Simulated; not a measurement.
# Structure of BaH₂

BaH₂, hexagonal, space group P6₃/mmc (No. 194), with a = 4.384 Å and c = 5.792 Å. The picture shows the structure after relaxing cell and atoms with PBEsol.

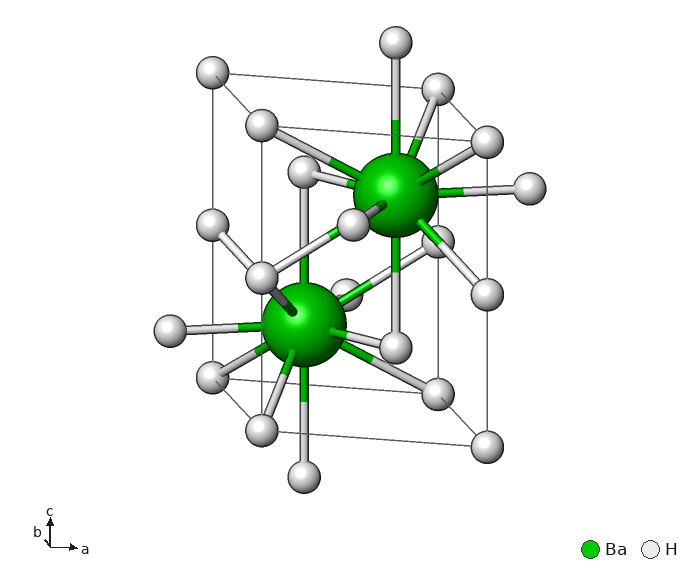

The frame is the conventional cell. Atoms beyond the cell are drawn where they complete the neighbours of those inside.

Each Ba has 11 H neighbours, three at 2.53 Å and eight at 2.90–2.92 Å. Taken together, the bonds run through the whole crystal in three dimensions.

With 2 formula units in a cell of 96.4 Å³ the density is 4.80 g/cm³.

Run time: 3.1 s on 8 threads of Arm Neoverse V1, shared host (cell relaxation, PBEsol, BaH2, 6 atoms, k-mesh 9×9×6, cutoff 420 eV).
